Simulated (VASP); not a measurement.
# CaF₂: electron bands, by element

CaF₂, cubic, space group Fm3̄m (No. 225), a = 5.451 Å. Calculated in VASP with the LDA functional (a plane-wave cutoff of 460 eV and 8 × 8 × 8 k-points). The size of the dots shows how much of each state lies on each element, as shares of the weight projected on atoms.

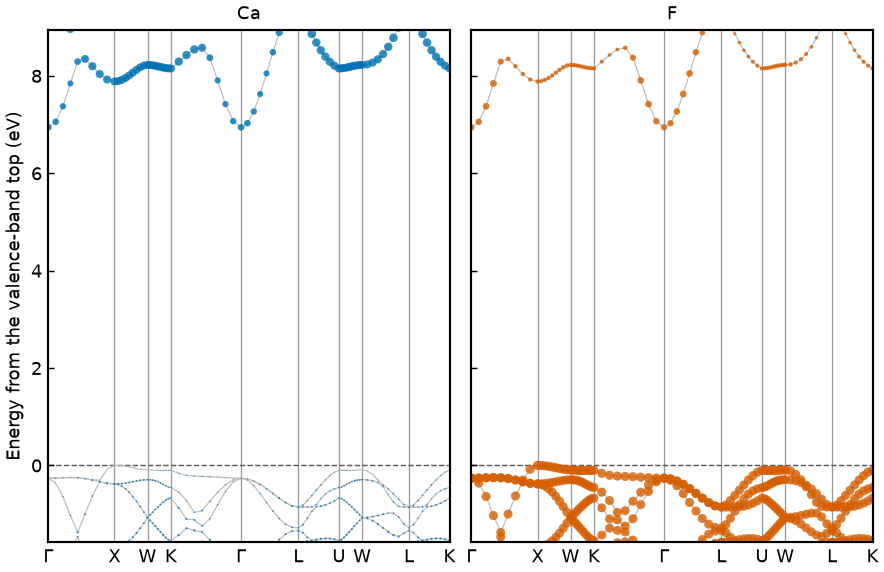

At the valence-band top, at X, nearly all of the weight lies on F. At the conduction-band bottom, at Γ, 53 % of the weight lies on Ca and 47 % on F. On the lines shown, the highest filled state is at X, the lowest empty one at Γ. That makes an indirect gap of 6.94 eV. Vertical transitions start at 7.21 eV, at Γ. Gaps from LDA tend to fall short of measured ones, often by a third or more.

Measured cost: 16 s on 4 MPI ranks of AMD EPYC 7R13 (Zen 3), shared host (VASP, SCF and bands, LDA, CaF2, 3 atoms, k-mesh 8×8×8, cutoff 460 eV).
